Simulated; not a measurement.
**Single-point calculation, with input and output: CH3Cl2Si (charge +1)**

The run: single-point calculation of CH3Cl2Si, charge +1. Method and program: RKS r2SCAN-D4/def2-TZVPP.

The geometry comes from this level: PBE0-D4/def2-TZVP.

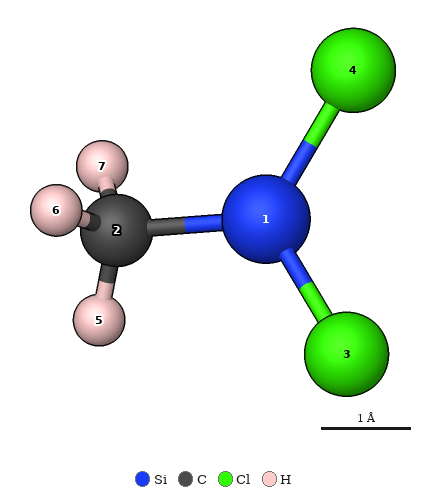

**Figure 1.** The structure (ball-and-stick view, seen at a tilt; atoms are numbered from 1 in the order of the input).

## Input
```yaml
crystal:
  periodic: [false, false, false]
  atoms:
    - {symbol: Si, position_ang: [0.369248, -0.894256, 0.290541]}
    - {symbol: C, position_ang: [-0.288866, 0.702427, -0.261950]}
    - {symbol: Cl, position_ang: [-0.802624, -2.431981, 0.607751]}
    - {symbol: Cl, position_ang: [2.280482, -1.152923, 0.635121]}
    - {symbol: H, position_ang: [-1.193250, 0.552425, -0.856248]}
    - {symbol: H, position_ang: [-0.550412, 1.286926, 0.630056]}
    - {symbol: H, position_ang: [0.470040, 1.249146, -0.826343]}
basis:
  gaussian: {orbitals: def2-TZVPP}
total_charge: 1
hamiltonian: {xc: r2scan, dispersion: d4}
```

Run on 2 threads of Arm Neoverse V2, 95 GiB of memory available, shared host.

Launched with:
```bash
dft run in.yaml --threads 2 --pin off --events-out ev --progress --plain --max-ram 4352MiB
```

## What the program printed
```
Functional definition: r2SCAN
  name "r2SCAN"
  cite "Furness, Kaplan, Ning, Perdew & Sun, J. Phys. Chem. Lett. 11, 8208 (2020) doi:10.1021/acs.jpclett.0c02405"
  cite "Furness, Kaplan, Ning, Perdew & Sun, J. Phys. Chem. Lett. 11, 9248 (2020) doi:10.1021/acs.jpclett.0c03077"
  parent r2scan
  parameter k0 = 0.174
  parameter k1 = 0.065
  parameter a1 = 4.9479
  exchange = r2scan_x(k0 = k0, k1 = k1, a1 = a1)
  correlation = r2scan_c
1233 factors; their error is unknown
mean field evaluation 1: about -33991.7616 eV, gradient 6.9e1 eV
mean field evaluation 2: about -33983.1689 eV, gradient 7.9e1 eV
mean field evaluation 4: about -34002.0240 eV, gradient 6.5e0 eV
mean field evaluation 8: about -34002.1101 eV, gradient 2.0e-1 eV
mean field evaluation 16: about -34002.0709 eV, gradient 2.7e-4 eV
mean field -34002.07093046 eV, -1249.5530592631 hartree, gradient 4.3e-5 eV, S^2 0.000000; 0 other end points of the search recorded, 0 dependent functions left out
reference -34002.07094060 eV, -1249.5530596357 hartree; 28, 28 occupied and 171, 171 virtual orbitals, 1233 factors
Total energy: -34002.11029077 eV, -1249.5545057278 hartree
```

## Summary

- outcome: converged
- total energy: −34002.1103 eV
- mean-field energy: −34002.0709 eV
- dispersion energy: −0.0394 eV
- SCF solution under orbital rotations: stable
- wall time: 4.3 s (CPU time 8.2 s)
- peak memory: 0.26 GiB
